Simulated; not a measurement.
**C₂H₅NO: Born-Oppenheimer dynamics**

What does C₂H₅NO do in its first 50 fs at constant energy, with the temperature set to 700 K?

Computed with an electronic-structure code, Gaussian basis. Level: BLYP/6-31G* with D4 dispersion.

**1. Structure used throughout**

The structure was relaxed beforehand with PBE0-D4 in a triple-zeta def2 set.

SMILES `C/C=N/O`, 9 atoms, charge 0, spin multiplicity 1.

Atoms are counted from 1 here; the program's logs count them from 0.

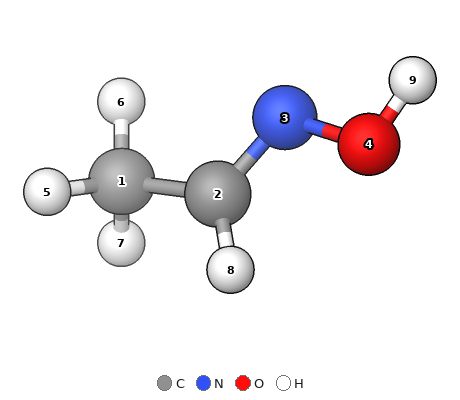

The structure; carbon grey, nitrogen blue, oxygen red, hydrogen white; atoms are numbered from 1 in the order of the file.

**2. Dynamics**

Contents of in.yaml:

```yaml
crystal:
  periodic: [false, false, false]
  atoms:
    - {symbol: C, position_ang: [-0.999188, 0.587952, 0.688205]}
    - {symbol: C, position_ang: [-0.159000, -0.219600, -0.230558]}
    - {symbol: N, position_ang: [1.101830, -0.122670, -0.188056]}
    - {symbol: O, position_ang: [1.712832, -0.949800, -1.116605]}
    - {symbol: H, position_ang: [-1.619771, -0.060410, 1.313900]}
    - {symbol: H, position_ang: [-0.373488, 1.207592, 1.330033]}
    - {symbol: H, position_ang: [-1.678922, 1.232700, 0.123179]}
    - {symbol: H, position_ang: [-0.631930, -0.898233, -0.944002]}
    - {symbol: H, position_ang: [2.647648, -0.777530, -0.976094]}
basis:
  gaussian: {orbitals: "6-31G*"}
magnetization: {spin_polarized: true, initial_magnetization: 0}
hamiltonian: {xc: {name: BLYP}, dispersion: d4}
md: {timestep: 1 fs, n_steps: 50, ensemble: nve, temperature: 700, initial_velocities: maxwell_boltzmann, seed: 338}
```

Command:

```bash
$ dft run in.yaml --threads 4 --pin off --events-out ev --progress --plain --max-ram 10444MiB
```

What it wrote:

```text
Functional definition: BLYP
  name "BLYP"
  cite "Becke, Phys. Rev. A 38, 3098 (1988) doi:10.1103/PhysRevA.38.3098"
  cite "Lee, Yang & Parr, Phys. Rev. B 37, 785 (1988) doi:10.1103/PhysRevB.37.785"
  parameter beta = 0.0042
  parameter a = 0.04918
  parameter b = 0.132
  parameter c = 0.2533
  parameter d = 0.349
  exchange = b88_x(beta = beta)
  correlation = lyp_c(a = a, b = b, c = c, d = d)
869 factors; their error is unknown
mean field evaluation 1: about -5681.4604 eV, gradient 4.1e1 eV
mean field evaluation 2: about -5675.0820 eV, gradient 5.5e1 eV
mean field evaluation 4: about -5688.7216 eV, gradient 5.3e0 eV
mean field evaluation 8: about -5688.7938 eV, gradient 2.4e-1 eV
mean field evaluation 16: about -5688.7940 eV, gradient 3.7e-5 eV
mean field -5688.79398549 eV, -209.0593229636 hartree, gradient 3.7e-5 eV, S^2 0.000000; 0 other end points of the search recorded, 0 dependent functions left out
the calculation of the forces begins
reference -5688.79422550 eV, -209.0593317839 hartree; 16, 16 occupied and 54, 54 virtual orbitals, 869 factors
md step     0: t =     0.00 fs  T =   700.0 K  F+E_penalty+E_count = -5689.06521750 eV  E_kin = 0.633374 eV  conserved = -5688.43184350 eV  (29 SCF iters)
these checks for a lower state are left out or cut short: starts, cluster_reference, orbital_swaps, neighbouring_geometries, increment
869 factors; their error is unknown
mean field -5688.69422933 eV, -209.0556569924 hartree, gradient 1.3e-5 eV, S^2 0.000000; 0 other end points of the search recorded, 0 dependent functions left out
the calculation of the forces begins
reference -5688.69446656 eV, -209.0556657105 hartree; 16, 16 occupied and 54, 54 virtual orbitals, 869 factors
md step     1: t =     1.00 fs  T =   598.5 K  F+E_penalty+E_count = -5688.96543390 eV  E_kin = 0.541539 eV  conserved = -5688.42389510 eV  (34 SCF iters, 3 dispersion substeps)
these checks for a lower state are left out or cut short: starts, cluster_reference, orbital_swaps, neighbouring_geometries, increment
869 factors; their error is unknown
mean field -5688.53280679 eV, -209.0497248236 hartree, gradient 1.2e-5 eV, S^2 0.000000; 0 other end points of the search recorded, 0 dependent functions left out
the calculation of the forces begins
reference -5688.53304245 eV, -209.0497334838 hartree; 16, 16 occupied and 54, 54 virtual orbitals, 869 factors
md step     2: t =     2.00 fs  T =   438.5 K  F+E_penalty+E_count = -5688.80373993 eV  E_kin = 0.396742 eV  conserved = -5688.40699806 eV  (35 SCF iters, 3 dispersion substeps)
[... from here on, the SCF cycles and remarks between the steps are left out ...]
md step     3: t =     3.00 fs  T =   440.6 K  F+E_penalty+E_count = -5688.81035217 eV  E_kin = 0.398627 eV  conserved = -5688.41172552 eV  (35 SCF iters, 3 dispersion substeps)
md step     4: t =     4.00 fs  T =   555.3 K  F+E_penalty+E_count = -5688.92789281 eV  E_kin = 0.502418 eV  conserved = -5688.42547448 eV  (34 SCF iters, 3 dispersion substeps)
md step     5: t =     5.00 fs  T =   584.8 K  F+E_penalty+E_count = -5688.95581436 eV  E_kin = 0.529177 eV  conserved = -5688.42663729 eV  (35 SCF iters, 3 dispersion substeps)
md step     6: t =     6.00 fs  T =   482.7 K  F+E_penalty+E_count = -5688.85637247 eV  E_kin = 0.436712 eV  conserved = -5688.41966038 eV  (35 SCF iters, 3 dispersion substeps)
md step     7: t =     7.00 fs  T =   351.7 K  F+E_penalty+E_count = -5688.72952187 eV  E_kin = 0.318258 eV  conserved = -5688.41126343 eV  (35 SCF iters, 3 dispersion substeps)
md step     8: t =     8.00 fs  T =   324.8 K  F+E_penalty+E_count = -5688.70239600 eV  E_kin = 0.293895 eV  conserved = -5688.40850141 eV  (35 SCF iters, 3 dispersion substeps)
md step     9: t =     9.00 fs  T =   439.7 K  F+E_penalty+E_count = -5688.81357929 eV  E_kin = 0.397887 eV  conserved = -5688.41569226 eV  (35 SCF iters, 3 dispersion substeps)
md step    10: t =    10.00 fs  T =   584.3 K  F+E_penalty+E_count = -5688.95514890 eV  E_kin = 0.528710 eV  conserved = -5688.42643854 eV  (35 SCF iters, 3 dispersion substeps)
md step    11: t =    11.00 fs  T =   594.2 K  F+E_penalty+E_count = -5688.96857943 eV  E_kin = 0.537685 eV  conserved = -5688.43089445 eV  (36 SCF iters, 3 dispersion substeps)
md step    12: t =    12.00 fs  T =   426.7 K  F+E_penalty+E_count = -5688.80581036 eV  E_kin = 0.386099 eV  conserved = -5688.41971145 eV  (35 SCF iters, 3 dispersion substeps)
md step    13: t =    13.00 fs  T =   267.6 K  F+E_penalty+E_count = -5688.64674537 eV  E_kin = 0.242147 eV  conserved = -5688.40459840 eV  (35 SCF iters, 3 dispersion substeps)
md step    14: t =    14.00 fs  T =   314.3 K  F+E_penalty+E_count = -5688.69820638 eV  E_kin = 0.284354 eV  conserved = -5688.41385233 eV  (35 SCF iters, 3 dispersion substeps)
md step    15: t =    15.00 fs  T =   450.2 K  F+E_penalty+E_count = -5688.83641547 eV  E_kin = 0.407365 eV  conserved = -5688.42905033 eV  (35 SCF iters, 3 dispersion substeps)
md step    16: t =    16.00 fs  T =   455.6 K  F+E_penalty+E_count = -5688.83865424 eV  E_kin = 0.412194 eV  conserved = -5688.42646060 eV  (33 SCF iters, 3 dispersion substeps)
md step    17: t =    17.00 fs  T =   334.6 K  F+E_penalty+E_count = -5688.71935651 eV  E_kin = 0.302771 eV  conserved = -5688.41658571 eV  (34 SCF iters, 3 dispersion substeps)
md step    18: t =    18.00 fs  T =   225.6 K  F+E_penalty+E_count = -5688.61592296 eV  E_kin = 0.204151 eV  conserved = -5688.41177158 eV  (34 SCF iters, 3 dispersion substeps)
md step    19: t =    19.00 fs  T =   216.7 K  F+E_penalty+E_count = -5688.60727898 eV  E_kin = 0.196054 eV  conserved = -5688.41122467 eV  (35 SCF iters, 3 dispersion substeps)
md step    20: t =    20.00 fs  T =   316.4 K  F+E_penalty+E_count = -5688.70109722 eV  E_kin = 0.286314 eV  conserved = -5688.41478322 eV  (34 SCF iters, 3 dispersion substeps)
md step    21: t =    21.00 fs  T =   458.8 K  F+E_penalty+E_count = -5688.83809023 eV  E_kin = 0.415129 eV  conserved = -5688.42296158 eV  (34 SCF iters, 3 dispersion substeps)
md step    22: t =    22.00 fs  T =   517.0 K  F+E_penalty+E_count = -5688.89723504 eV  E_kin = 0.467788 eV  conserved = -5688.42944734 eV  (35 SCF iters, 3 dispersion substeps)
md step    23: t =    23.00 fs  T =   416.1 K  F+E_penalty+E_count = -5688.79920792 eV  E_kin = 0.376486 eV  conserved = -5688.42272220 eV  (34 SCF iters, 3 dispersion substeps)
md step    24: t =    24.00 fs  T =   277.1 K  F+E_penalty+E_count = -5688.65904148 eV  E_kin = 0.250695 eV  conserved = -5688.40834615 eV  (35 SCF iters, 3 dispersion substeps)
md step    25: t =    25.00 fs  T =   290.9 K  F+E_penalty+E_count = -5688.67585886 eV  E_kin = 0.263183 eV  conserved = -5688.41267566 eV  (34 SCF iters, 3 dispersion substeps)
md step    26: t =    26.00 fs  T =   410.8 K  F+E_penalty+E_count = -5688.79692536 eV  E_kin = 0.371715 eV  conserved = -5688.42521071 eV  (34 SCF iters, 3 dispersion substeps)
md step    27: t =    27.00 fs  T =   452.4 K  F+E_penalty+E_count = -5688.83641833 eV  E_kin = 0.409298 eV  conserved = -5688.42712066 eV  (33 SCF iters, 3 dispersion substeps)
md step    28: t =    28.00 fs  T =   359.2 K  F+E_penalty+E_count = -5688.74568736 eV  E_kin = 0.325012 eV  conserved = -5688.42067553 eV  (34 SCF iters, 3 dispersion substeps)
md step    29: t =    29.00 fs  T =   221.4 K  F+E_penalty+E_count = -5688.61260928 eV  E_kin = 0.200357 eV  conserved = -5688.41225207 eV  (34 SCF iters, 3 dispersion substeps)
md step    30: t =    30.00 fs  T =   170.5 K  F+E_penalty+E_count = -5688.56271741 eV  E_kin = 0.154279 eV  conserved = -5688.40843855 eV  (35 SCF iters, 3 dispersion substeps)
md step    31: t =    31.00 fs  T =   265.9 K  F+E_penalty+E_count = -5688.65335620 eV  E_kin = 0.240630 eV  conserved = -5688.41272582 eV  (34 SCF iters, 3 dispersion substeps)
md step    32: t =    32.00 fs  T =   436.1 K  F+E_penalty+E_count = -5688.81779576 eV  E_kin = 0.394580 eV  conserved = -5688.42321545 eV  (35 SCF iters, 3 dispersion substeps)
md step    33: t =    33.00 fs  T =   517.9 K  F+E_penalty+E_count = -5688.89988938 eV  E_kin = 0.468589 eV  conserved = -5688.43130080 eV  (35 SCF iters, 3 dispersion substeps)
md step    34: t =    34.00 fs  T =   412.2 K  F+E_penalty+E_count = -5688.79659308 eV  E_kin = 0.372965 eV  conserved = -5688.42362813 eV  (35 SCF iters, 3 dispersion substeps)
md step    35: t =    35.00 fs  T =   256.6 K  F+E_penalty+E_count = -5688.63836135 eV  E_kin = 0.232140 eV  conserved = -5688.40622120 eV  (35 SCF iters, 3 dispersion substeps)
md step    36: t =    36.00 fs  T =   281.6 K  F+E_penalty+E_count = -5688.66553802 eV  E_kin = 0.254757 eV  conserved = -5688.41078121 eV  (30 SCF iters, 3 dispersion substeps)
md step    37: t =    37.00 fs  T =   431.3 K  F+E_penalty+E_count = -5688.81781556 eV  E_kin = 0.390205 eV  conserved = -5688.42761049 eV  (33 SCF iters, 3 dispersion substeps)
md step    38: t =    38.00 fs  T =   470.8 K  F+E_penalty+E_count = -5688.85438140 eV  E_kin = 0.425944 eV  conserved = -5688.42843734 eV  (33 SCF iters, 3 dispersion substeps)
md step    39: t =    39.00 fs  T =   355.9 K  F+E_penalty+E_count = -5688.74037785 eV  E_kin = 0.322029 eV  conserved = -5688.41834866 eV  (33 SCF iters, 3 dispersion substeps)
md step    40: t =    40.00 fs  T =   227.4 K  F+E_penalty+E_count = -5688.61577099 eV  E_kin = 0.205794 eV  conserved = -5688.40997668 eV  (33 SCF iters, 3 dispersion substeps)
md step    41: t =    41.00 fs  T =   218.9 K  F+E_penalty+E_count = -5688.60729592 eV  E_kin = 0.198061 eV  conserved = -5688.40923457 eV  (33 SCF iters, 3 dispersion substeps)
md step    42: t =    42.00 fs  T =   344.0 K  F+E_penalty+E_count = -5688.72710111 eV  E_kin = 0.311252 eV  conserved = -5688.41584868 eV  (32 SCF iters, 3 dispersion substeps)
md step    43: t =    43.00 fs  T =   499.7 K  F+E_penalty+E_count = -5688.87627593 eV  E_kin = 0.452164 eV  conserved = -5688.42411233 eV  (33 SCF iters, 3 dispersion substeps)
md step    44: t =    44.00 fs  T =   559.3 K  F+E_penalty+E_count = -5688.93369774 eV  E_kin = 0.506063 eV  conserved = -5688.42763518 eV  (33 SCF iters, 3 dispersion substeps)
md step    45: t =    45.00 fs  T =   481.4 K  F+E_penalty+E_count = -5688.85763627 eV  E_kin = 0.435536 eV  conserved = -5688.42210002 eV  (34 SCF iters, 3 dispersion substeps)
md step    46: t =    46.00 fs  T =   371.5 K  F+E_penalty+E_count = -5688.74677500 eV  E_kin = 0.336182 eV  conserved = -5688.41059305 eV  (34 SCF iters, 3 dispersion substeps)
md step    47: t =    47.00 fs  T =   382.2 K  F+E_penalty+E_count = -5688.75995174 eV  E_kin = 0.345865 eV  conserved = -5688.41408716 eV  (34 SCF iters, 3 dispersion substeps)
md step    48: t =    48.00 fs  T =   465.2 K  F+E_penalty+E_count = -5688.84735371 eV  E_kin = 0.420951 eV  conserved = -5688.42640278 eV  (34 SCF iters, 3 dispersion substeps)
md step    49: t =    49.00 fs  T =   450.5 K  F+E_penalty+E_count = -5688.83336083 eV  E_kin = 0.407617 eV  conserved = -5688.42574427 eV  (35 SCF iters, 3 dispersion substeps)
these checks for a lower state are left out or cut short: starts, cluster_reference, orbital_swaps, neighbouring_geometries, increment
869 factors; their error is unknown
mean field -5688.43877009 eV, -209.0462690384 hartree, gradient 1.1e-5 eV, S^2 0.000000; 0 other end points of the search recorded, 0 dependent functions left out
the calculation of the forces begins
reference -5688.43900988 eV, -209.0462778505 hartree; 16, 16 occupied and 54, 54 virtual orbitals, 869 factors
869 factors; their error is unknown
mean field evaluation 416: about -5688.4388 eV, gradient 4.3e-2 eV
mean field -5688.43877009 eV, -209.0462690384 hartree, gradient 2.4e-5 eV, S^2 0.000000; 1 other end points of the search recorded, 0 dependent functions left out
the calculation of the forces begins
reference -5688.43900988 eV, -209.0462778505 hartree; 16, 16 occupied and 54, 54 virtual orbitals, 869 factors
md step    50: t =    50.00 fs  T =   321.3 K  F+E_penalty+E_count = -5688.70821200 eV  E_kin = 0.290729 eV  conserved = -5688.41748306 eV  (31 SCF iters, 3 dispersion substeps)
Total energy: -5688.70845179 eV, -209.0561796581 hartree
Atom 0 at    -1.018594     0.596378     0.649833 Å, force    -2.027139    -0.150340     0.564872 eV/Å
Atom 1 at    -0.146768    -0.299191    -0.149649 Å, force     1.033223    -0.469574    -0.964040 eV/Å
Atom 2 at     1.121424    -0.003896    -0.189163 Å, force    -0.364049    -1.236121    -1.095581 eV/Å
Atom 3 at     1.692390    -0.988166    -1.149536 Å, force     1.491771     0.678926     0.537894 eV/Å
Atom 4 at    -2.007625     0.035153     0.876332 Å, force     1.186653     1.132810    -0.180497 eV/Å
Atom 5 at    -0.520185     0.862744     1.572862 Å, force     0.258541    -0.344268     0.904947 eV/Å
Atom 6 at    -1.206468     1.641462     0.277068 Å, force    -0.248784    -0.875411    -0.652650 eV/Å
Atom 7 at    -0.472316    -1.232386    -0.745356 Å, force    -0.052571     1.390845     0.822115 eV/Å
Atom 8 at     2.687797    -0.796389    -1.102678 Å, force    -1.277644    -0.126866     0.062939 eV/Å
Dipole moment:    -0.098843     0.041136     0.092125 e Å
```

Wall time 26 s (4 threads of Intel Xeon Platinum 8488C, shared host).

**3. The trajectory**

One row in 4; energies are counted from the first frame:

| time (fs) | T (K) | potential (meV) | conserved (meV) | C2–H8 (Å) |
| --- | --- | --- | --- | --- |
| 0.0 | 700 | 0.0 | 0.00 | 1.092 |
| 4.0 | 555 | 137.3 | 6.37 | 1.069 |
| 8.0 | 325 | 362.8 | 23.34 | 1.202 |
| 12.0 | 427 | 259.4 | 12.13 | 1.043 |
| 16.0 | 456 | 226.6 | 5.38 | 1.124 |
| 20.0 | 316 | 364.1 | 17.06 | 1.187 |
| 24.0 | 277 | 406.2 | 23.50 | 1.018 |
| 28.0 | 359 | 319.5 | 11.17 | 1.166 |
| 32.0 | 436 | 247.4 | 8.63 | 1.159 |
| 36.0 | 282 | 399.7 | 21.06 | 1.026 |
| 40.0 | 227 | 449.4 | 21.87 | 1.190 |
| 44.0 | 559 | 131.5 | 4.21 | 1.108 |
| 48.0 | 465 | 217.9 | 5.44 | 1.055 |

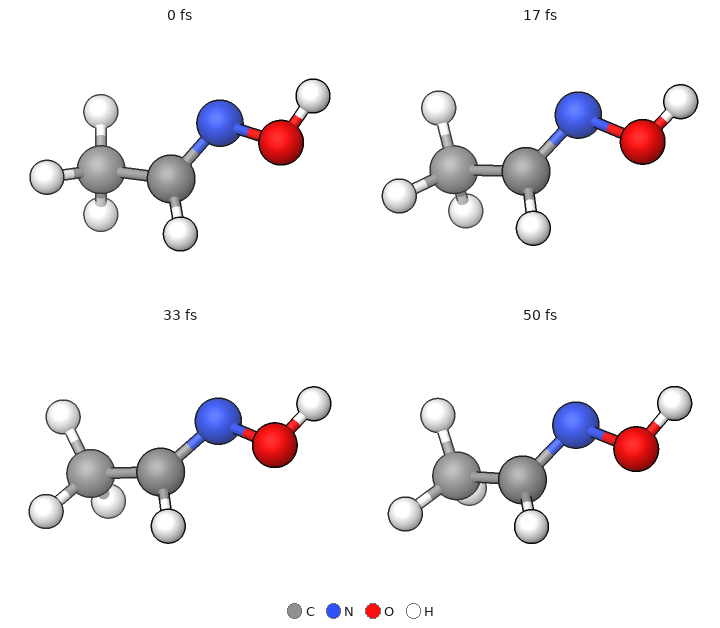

Four frames; sticks are those of the first frame.

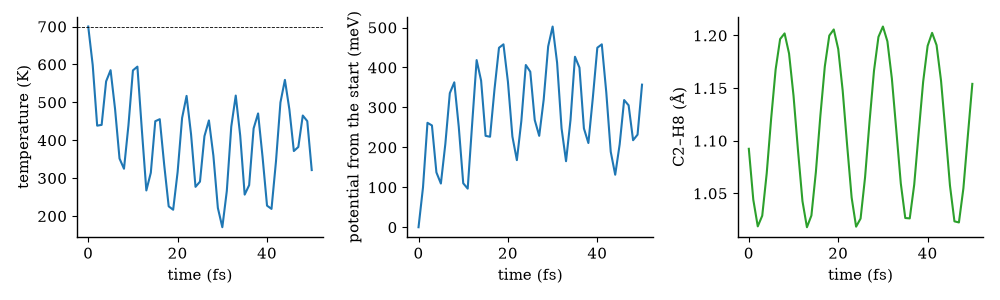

Temperature (the set value dashed), potential energy and the bond that swings most.

Positions (Å) and forces (eV/Å) at 50.0 fs:

```xyz
9

C    -1.019    0.596    0.650   -2.027   -0.150    0.565
C    -0.147   -0.299   -0.150    1.033   -0.470   -0.964
N     1.121   -0.004   -0.189   -0.364   -1.236   -1.096
O     1.692   -0.988   -1.150    1.492    0.679    0.538
H    -2.008    0.035    0.876    1.187    1.133   -0.180
H    -0.520    0.863    1.573    0.259   -0.344    0.905
H    -1.206    1.641    0.277   -0.249   -0.875   -0.653
H    -0.472   -1.232   -0.745   -0.053    1.391    0.822
H     2.688   -0.796   -1.103   -1.278   -0.127    0.063
```

**4. What came out**

```
                              quantity                          value
                                length             50 steps of 1.0 fs
     temperature, first and last frame                     700, 321 K
              temperature, second half  mean 371 K, from 171 to 559 K
                swing of the potential                        503 meV
largest change of the conserved energy                      27.25 meV
                        range of C2–H8               1.018 to 1.208 Å
```

In words: From 700 K at the start the temperature swings between 171 and 700 K: with 9 atoms it has no steady value yet; starting near a minimum, about half of the kinetic energy flows into the potential. The conserved energy moves by 27.25 meV, 5.4 % of the potential's swing. C2–H8 swings most, by 0.19 Å; no bond breaks. A run of 50 fs gives no averages.
